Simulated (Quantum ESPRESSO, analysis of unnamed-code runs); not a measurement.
# MgO (Fm-3m):V_O, the line between charges +1/0 (Quantum ESPRESSO)

How strongly does a change of charge (+1/0) at V_O couple to the lattice of MgO (Fm-3m)? Model: a cell of 54 host atoms with 1 O taken out.

Main program and level: Quantum ESPRESSO 7.5; Quantum ESPRESSO plane-wave DFT, LDA, GBRV 1.5 LDA potentials; two charge states of a defect supercell and the line between their minima.

## Step 1: Set-up

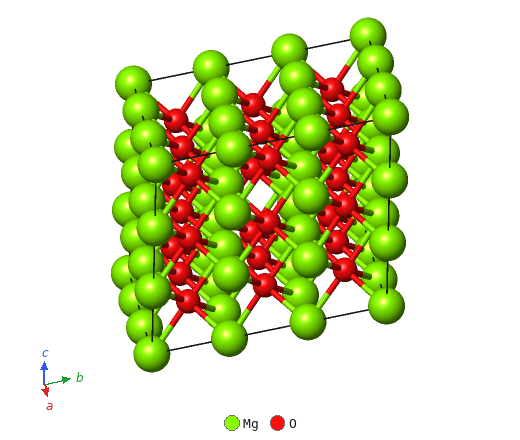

Start, viewed slightly off an axis; magnesium green, oxygen red. Bonds to atoms that aren't drawn are left out. Some periodic images of atoms are drawn too.

The cell holds 53 atoms: 27 Mg and 26 O. Cell: a = 8.828 Å, b = 8.828 Å, c = 8.828 Å, α = 60.0°, β = 60.0°, γ = 60.0°. It derives from MgO. Nearest the centre at fractional (0.500, 0.500, 0.500): Mg34 at 2.05 Å, Mg44 at 2.07 Å, Mg46 at 2.08 Å, Mg32 at 2.08 Å, Mg50 at 2.08 Å, Mg28 at 2.08 Å, O33 at 2.91 Å, O16 at 2.92 Å. The cell carries charge +1.

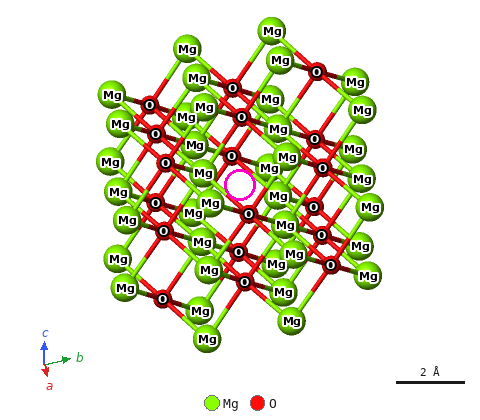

The atoms within 5 Å of the centre. A ring marks the centre wherever it is empty.

The host's cell was relaxed beforehand at this level; the supercell's shortest repeat is 8.8 Å, and it is sampled at the zone centre.

## Step 2: Relaxation at charge +1

Each charge is relaxed from slightly displaced atoms, without symmetry and at a held total moment; a net charge is offset by a uniform background.

pw.in reads:

```
&CONTROL
  calculation = 'relax'
  prefix = 'pwscf'
  outdir = './tmp'
  pseudo_dir = './pseudo'
  tprnfor = .true.
  disk_io = 'low'
  nstep = 90
  forc_conv_thr = 0.00047
  etot_conv_thr = 0.0001
/
&SYSTEM
  ibrav = 0
  nat = 53
  ntyp = 2
  ecutwfc = 45
  ecutrho = 360
  nbnd = 221
  occupations = 'smearing'
  smearing = 'fd'
  degauss = 0.00073499
  nspin = 2
  starting_magnetization(1) = 0.05
  starting_magnetization(2) = 0.0833
  tot_magnetization = 1
  tot_charge = 1
  nosym = .true.
/
&ELECTRONS
  conv_thr = 5d-08
  electron_maxstep = 100
  mixing_beta = 0.3
/
&IONS
  ion_dynamics = 'bfgs'
/
ATOMIC_SPECIES
Mg    24.3050 mg_lda_v1.4.uspp.F.UPF
O     15.9990 o_lda_v1.2.uspp.F.UPF
CELL_PARAMETERS angstrom
   0.0000000000    6.2421889378    6.2421889378
   6.2421889378    0.0000000000    6.2421889378
   6.2421889378    6.2421889378    0.0000000000
ATOMIC_POSITIONS crystal
Mg     0.0000280881   -0.0006868423    0.0006897983
O      0.1659989616    0.1649514419    0.1662417964
Mg     0.0009466212   -0.0021293950    0.3356072537
O      0.1684295146    0.1657614194    0.4994142441
Mg    -0.0012797603    0.0012094681    0.6657105093
O      0.1636663568    0.1685673244    0.8331034914
Mg    -0.0014779071    0.3303855452   -0.0016208562
O      0.1657522146    0.5015663012    0.1645354408
Mg    -0.0034368253    0.3307223770    0.3363209630
O      0.1673917740    0.4995471745    0.4991583447
Mg     0.0000887470    0.3308932018    0.6654298770
O      0.1679429031    0.4967832552    0.8346064397
Mg     0.0004004739    0.6648637991    0.0017247178
O      0.1670102335    0.8331430343    0.1665885455
Mg     0.0031960177    0.6667359060    0.3303202809
O      0.1697015172    0.8305852909    0.4990302488
Mg     0.0040900877    0.6644082915    0.6673835864
O      0.1688900390    0.8324957479    0.8312890237
Mg     0.3343007525   -0.0011272605    0.0006736164
O      0.5001148789    0.1649281692    0.1700085622
Mg     0.3326855104    0.0009536494    0.3328678267
O      0.5004946546    0.1657005526    0.4981132819
Mg     0.3320392324   -0.0018863406    0.6707127397
O      0.4993381240    0.1625407515    0.8355497203
Mg     0.3352832478    0.3344040299   -0.0021836952
O      0.4983356881    0.5007786228    0.1675446836
Mg     0.3349501939    0.3306879275    0.3353775188
Mg     0.3339767363    0.3323997186    0.6668705364
O      0.4988846408    0.5010876731    0.8317715856
Mg     0.3360520882    0.6655172856    0.0000834540
O      0.5004237156    0.8320929101    0.1678490728
Mg     0.3327636491    0.6686382206    0.3338900424
O      0.4999391670    0.8293374065    0.5008939063
Mg     0.3343316904    0.6635057807    0.6649366507
O      0.5015006522    0.8298340476    0.8372268384
Mg     0.6682554853   -0.0004041061   -0.0010952323
O      0.8341418702    0.1675461505    0.1653632785
Mg     0.6647048972    0.0017714965    0.3328111765
O      0.8323361683    0.1682882259    0.4984632351
Mg     0.6690970270   -0.0019671913    0.6665721858
O      0.8323734000    0.1673415802    0.8328730236
Mg     0.6681435267    0.3327283785   -0.0041956359
O      0.8348100738    0.4943273841    0.1672243292
Mg     0.6656775371    0.3361943809    0.3322907308
O      0.8328303398    0.5035047019    0.4968099742
Mg     0.6645262777    0.3348155006    0.6686489263
O      0.8336737204    0.5022995204    0.8306496521
Mg     0.6663042999    0.6651227396    0.0002393560
O      0.8340607431    0.8356266651    0.1628688792
Mg     0.6680283690    0.6653369834    0.3342927437
O      0.8331020289    0.8322184007    0.4994462787
Mg     0.6658458637    0.6667667568    0.6665857023
O      0.8360076191    0.8346337531    0.8287201942
K_POINTS gamma
```

Run with:

```bash
OMP_NUM_THREADS=1 mpirun -n 4 pw.x -in pw.in > pw.out
```

What it wrote:

```text
[shortened: banners, details of potentials and solvers, and blank lines are left out]
     gamma-point specific algorithms are used
     one sub-group per band group will be used
     scalapack distributed-memory algorithm (size of sub-group:  2*  2 procs)
     bravais-lattice index     =            0
     lattice parameter (alat)  =      16.6821  a.u.
     unit-cell volume          =    3282.7463 (a.u.)^3
     number of atoms/cell      =           53
     number of atomic types    =            2
     number of electrons       =       425.00 (up: 213.00, down: 212.00)
     number of Kohn-Sham states=          221
     kinetic-energy cutoff     =      45.0000  Ry
     charge density cutoff     =     360.0000  Ry
     scf convergence threshold =      5.0E-08
     mixing beta               =       0.3000
     number of iterations used =            8  plain     mixing
     energy convergence thresh.=      1.0E-04
     force convergence thresh. =      4.7E-04
     Exchange-correlation= SLA  PZ   NOGX NOGC
                           (   1   1   0   0   0   0   0)
     nstep                     =           90
     crystal axes: (cart. coord. in units of alat)
               a(1) = (   0.000000   0.707107   0.707107 )
               a(2) = (   0.707107   0.000000   0.707107 )
               a(3) = (   0.707107   0.707107   0.000000 )
     PseudoPot. # 1 for Mg read from file:
     mg_lda_v1.4.uspp.F.UPF
     Pseudo is Ultrasoft, Zval = 10.0
[...]
PseudoPot. # 2 for O  read from file:
     o_lda_v1.2.uspp.F.UPF
     Pseudo is Ultrasoft + core correction, Zval =  6.0
[...]
atomic species   valence    mass     pseudopotential
     Mg               10.00    24.30500     Mg( 1.00)
     O                 6.00    15.99900     O ( 1.00)
     Starting magnetic structure
     atomic species   magnetization
     Mg              0.050
     O               0.083
     No symmetry found
     site n.     atom                  positions (alat units)
         1        Mg     tau(   1) = (   0.0000021   0.0005076  -0.0004658  )
         2        O      tau(   2) = (   0.2341890   0.2349297   0.2340173  )
         3        Mg     tau(   3) = (   0.2358045   0.2379795  -0.0008363  )
         4        O      tau(   4) = (   0.4703502   0.4722369   0.2363087  )
[...]
number of k points=     1  Fermi-Dirac smearing, width (Ry)=  0.0007
                       cart. coord. in units 2pi/alat
        k(    1) = (   0.0000000   0.0000000   0.0000000), wk =   1.0000000
     Dense  grid:   189552 G-vectors     FFT dimensions: ( 108, 108, 108)
     Smooth grid:    66966 G-vectors     FFT dimensions: (  72,  72,  72)
     Check: negative core charge=   -0.000002
     Generating pointlists ...
     new r_m :   0.0953 (alat units)  1.5895 (a.u.) for type    1
     new r_m :   0.0953 (alat units)  1.5895 (a.u.) for type    2
     starting charge     417.8945, renormalised to     425.0000
     Self-consistent Calculation
     iteration #  1     ecut=    45.00 Ry     beta= 0.30
     total energy              =   -4222.48624522 Ry
     estimated scf accuracy    <      10.79226581 Ry
     total magnetization       =     1.00 Bohr mag/cell
     absolute magnetization    =     3.14 Bohr mag/cell
     iteration #  2     ecut=    45.00 Ry     beta= 0.30
     total energy              =   -4223.68802225 Ry
     estimated scf accuracy    <       1.10596046 Ry
     total magnetization       =     1.00 Bohr mag/cell
[...]
[... 65 further cycles ...]
[...]
iteration #  5     ecut=    45.00 Ry     beta= 0.30
     total energy              =   -4223.81935862 Ry
     estimated scf accuracy    <          2.0E-09 Ry
     total magnetization       =     1.00 Bohr mag/cell
     absolute magnetization    =     1.03 Bohr mag/cell
     iteration #  6     ecut=    45.00 Ry     beta= 0.30
     Magnetic moment per site  (integrated on atomic sphere of radius R)
     atom   1 (R=0.093)  charge=  8.1134  magn=  0.0001
     atom   2 (R=0.093)  charge=  5.5617  magn=  0.0006
     atom   3 (R=0.093)  charge=  8.1072  magn=  0.0011
     atom   4 (R=0.093)  charge=  5.5617  magn=  0.0006
[...]
End of self-consistent calculation
 ------ SPIN UP ------------
          k = 0.0000 0.0000 0.0000 (  8313 PWs)   bands (ev):
   -63.7622 -63.7605 -63.7599 -63.7595 -63.7589 -63.7580 -63.5578 -63.5544
   -63.5541 -63.5538 -63.5536 -63.5535 -63.5532 -63.5518 -63.5515 -63.5500
   -63.5499 -63.5495 -63.4737 -63.4735 -63.4702 -63.4698 -63.4698 -63.4697
   -63.4697 -63.4692 -63.3832 -31.2744 -31.2630 -31.2625 -31.2619 -31.2554
[...]
------ SPIN DOWN ----------
          k = 0.0000 0.0000 0.0000 (  8313 PWs)   bands (ev):
   -63.7511 -63.7495 -63.7489 -63.7485 -63.7479 -63.7471 -63.5566 -63.5532
   -63.5529 -63.5526 -63.5524 -63.5523 -63.5520 -63.5506 -63.5503 -63.5488
   -63.5487 -63.5483 -63.4737 -63.4734 -63.4702 -63.4698 -63.4698 -63.4697
   -63.4697 -63.4692 -63.3831 -31.2531 -31.2428 -31.2423 -31.2418 -31.2356
[...]
the spin up/dw Fermi energies are    10.7789    8.2909 ev
!    total energy              =   -4223.81935862 Ry
     estimated scf accuracy    <          1.0E-10 Ry
     smearing contrib. (-TS)   =       0.00000000 Ry
     internal energy E=F+TS    =   -4223.81935862 Ry
     The total energy is F=E-TS. E is the sum of the following terms:
     one-electron contribution =   -2358.37045357 Ry
     hartree contribution      =    1301.87523424 Ry
     xc contribution           =    -637.94029237 Ry
     ewald contribution        =   -2529.38384692 Ry
     total magnetization       =     1.00 Bohr mag/cell
     absolute magnetization    =     1.03 Bohr mag/cell
     convergence has been achieved in   6 iterations
     Forces acting on atoms (cartesian axes, Ry/au):
     atom    1 type  1   force =    -0.00006689    0.00006094   -0.00006347
     atom    2 type  2   force =    -0.00010634    0.00006687    0.00010534
     atom    3 type  1   force =     0.00020452    0.00028419   -0.00007544
     atom    4 type  2   force =    -0.00009442   -0.00004581    0.00003573
[...]
Total force =     0.002104     Total SCF correction =     0.000034
     Energy error            =      1.2E-05 Ry
     Gradient error          =      4.9E-04 Ry/Bohr
     number of scf cycles    =  11
     number of bfgs steps    =  10
     energy             old  =   -4223.8193468912 Ry
     energy             new  =   -4223.8193586197 Ry
     CASE: energy            _new < energy            _old
     new trust radius        =       0.0014918200 bohr
     new conv_thr            =       0.0000000005 Ry
ATOMIC_POSITIONS (crystal)
Mg               0.0003129592       -0.0006216940       -0.0002950663
O                0.1667206276        0.1658061636        0.1662610040
Mg               0.0003028241       -0.0005968395        0.3326070340
O                0.1667200095        0.1658266876        0.5003843070
[...]
Check: negative core charge=   -0.000002
     Generating pointlists ...
     Self-consistent Calculation
     iteration #  1     ecut=    45.00 Ry     beta= 0.30
     total energy              =   -4223.81936431 Ry
     estimated scf accuracy    <       0.00000278 Ry
     total magnetization       =     1.00 Bohr mag/cell
     absolute magnetization    =     1.03 Bohr mag/cell
     iteration #  2     ecut=    45.00 Ry     beta= 0.30
     total energy              =   -4223.81936426 Ry
     estimated scf accuracy    <       0.00000060 Ry
     total magnetization       =     1.00 Bohr mag/cell
[...]
iteration #  5     ecut=    45.00 Ry     beta= 0.30
     total energy              =   -4223.81936428 Ry
     estimated scf accuracy    <          9.4E-10 Ry
     total magnetization       =     1.00 Bohr mag/cell
     absolute magnetization    =     1.03 Bohr mag/cell
     iteration #  6     ecut=    45.00 Ry     beta= 0.30
     Magnetic moment per site  (integrated on atomic sphere of radius R)
     atom   1 (R=0.093)  charge=  8.1134  magn=  0.0001
     atom   2 (R=0.093)  charge=  5.5618  magn=  0.0006
     atom   3 (R=0.093)  charge=  8.1072  magn=  0.0011
     atom   4 (R=0.093)  charge=  5.5617  magn=  0.0006
[...]
End of self-consistent calculation
 ------ SPIN UP ------------
          k = 0.0000 0.0000 0.0000 (  8313 PWs)   bands (ev):
   -63.7609 -63.7591 -63.7589 -63.7586 -63.7578 -63.7574 -63.5578 -63.5542
   -63.5540 -63.5540 -63.5537 -63.5535 -63.5535 -63.5519 -63.5516 -63.5501
   -63.5500 -63.5497 -63.4749 -63.4746 -63.4711 -63.4710 -63.4709 -63.4709
   -63.4708 -63.4707 -63.3795 -31.2733 -31.2616 -31.2613 -31.2611 -31.2542
[...]
------ SPIN DOWN ----------
          k = 0.0000 0.0000 0.0000 (  8313 PWs)   bands (ev):
   -63.7498 -63.7480 -63.7479 -63.7475 -63.7468 -63.7464 -63.5566 -63.5530
   -63.5528 -63.5528 -63.5525 -63.5523 -63.5523 -63.5507 -63.5504 -63.5489
   -63.5488 -63.5485 -63.4748 -63.4745 -63.4710 -63.4710 -63.4709 -63.4708
   -63.4708 -63.4707 -63.3794 -31.2520 -31.2414 -31.2411 -31.2409 -31.2344
[...]
the spin up/dw Fermi energies are    10.7775    8.2896 ev
!    total energy              =   -4223.81936428 Ry
     estimated scf accuracy    <          1.2E-10 Ry
     smearing contrib. (-TS)   =       0.00000000 Ry
     internal energy E=F+TS    =   -4223.81936428 Ry
     The total energy is F=E-TS. E is the sum of the following terms:
     one-electron contribution =   -2358.28536522 Ry
     hartree contribution      =    1301.83273613 Ry
     xc contribution           =    -637.94004532 Ry
     ewald contribution        =   -2529.42668987 Ry
     total magnetization       =     1.00 Bohr mag/cell
     absolute magnetization    =     1.03 Bohr mag/cell
     convergence has been achieved in   6 iterations
     Forces acting on atoms (cartesian axes, Ry/au):
     atom    1 type  1   force =    -0.00002029    0.00002193   -0.00005391
     atom    2 type  2   force =     0.00000456    0.00008037    0.00014890
     atom    3 type  1   force =     0.00004605    0.00016447   -0.00008742
     atom    4 type  2   force =    -0.00016510   -0.00006702    0.00011363
[...]
Total force =     0.001384     Total SCF correction =     0.000031
     Energy error            =      5.7E-06 Ry
     Gradient error          =      3.1E-04 Ry/Bohr
     bfgs converged in  12 scf cycles and  11 bfgs steps
     (criteria: energy <  1.0E-04 Ry, force <  4.7E-04 Ry/Bohr)
     End of BFGS Geometry Optimization
     Final energy             =   -4223.8193642760 Ry
Begin final coordinates
ATOMIC_POSITIONS (crystal)
Mg               0.0003129592       -0.0006216940       -0.0002950663
O                0.1667206276        0.1658061636        0.1662610040
Mg               0.0003028241       -0.0005968395        0.3326070340
O                0.1667200095        0.1658266876        0.5003843070
[...]
End final coordinates
   JOB DONE.
```

Elapsed: 7.7 min, on 4 MPI ranks of Arm Neoverse V1, shared host; peak memory 1.6 GiB.

The steps of the relaxation:

```csv
step,energy less that of the first step (eV)
0,0.0000
1,-0.5498
2,-0.8000
3,-0.8446
4,-0.8605
5,-0.8651
6,-0.8665
7,-0.8674
8,-0.8679
9,-0.8681
10,-0.8683
11,-0.8684
```

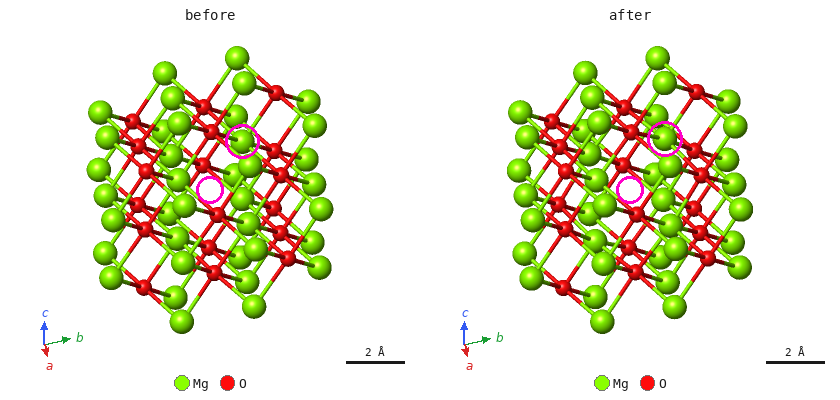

Before and after: the atoms that start within 5 Å of the centre. Mg34, which moves most, is ringed if it is among them. A ring with no atom in it marks the empty centre.

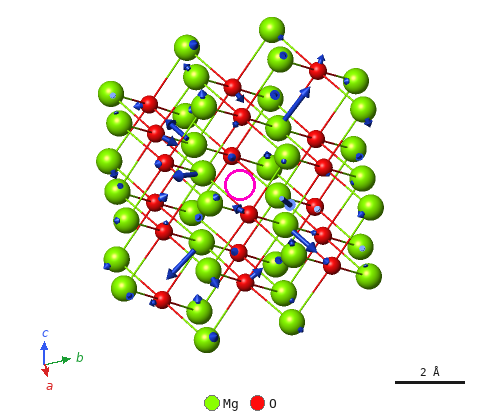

Displacements in the relaxation near the centre, exaggerated; the longest in the cell stands for 0.13 Å. A ring marks the centre wherever it is empty.

The atoms that moved most (Å):

```csv
atom,dx,dy,dz,length
Mg34,0.126,0.006,0.011,0.127
Mg44,-0.118,0.013,-0.014,0.120
Mg46,-0.028,0.102,0.002,0.106
Mg32,-0.021,-0.100,-0.011,0.103
Mg28,-0.001,-0.005,-0.102,0.103
Mg50,-0.003,-0.014,0.100,0.101
O24,0.006,-0.027,0.045,0.053
O43,0.043,-0.012,0.007,0.046
```

Levels next to the filling edge at the end (bands from 1, the run's own zero):

| spin | band | energy (eV) | filled by count |
| --- | --- | --- | --- |
| up | 209 | 7.344 | yes |
| up | 210 | 7.772 | yes |
| up | 211 | 7.772 | yes |
| up | 212 | 7.772 | yes |
| up | 213 | 9.539 | yes |
| up | 214 | 13.312 | no |
| up | 215 | 14.771 | no |
| up | 216 | 14.772 | no |
| up | 217 | 14.773 | no |
| up | 218 | 15.612 | no |
| down | 208 | 7.349 | yes |
| down | 209 | 7.349 | yes |
| down | 210 | 7.780 | yes |
| down | 211 | 7.780 | yes |
| down | 212 | 7.780 | yes |
| down | 213 | 10.432 | no |
| down | 214 | 13.404 | no |
| down | 215 | 15.133 | no |
| down | 216 | 15.133 | no |
| down | 217 | 15.134 | no |

From the first step to the last the energy fell by 0.868 eV, and the largest move was 0.13 Å (Mg34).

(Part 1 of 2 ends here.)

[Logs are printed without paths, hosts, clocks, repeated set-up lines and the standing remarks that a program may print on its own settings, such as how far it seeks lower states.]

[Hosts, paths, dates, database ids (printed as entryN), source tags and the programs' standing remarks are cut or masked in the printed files.]
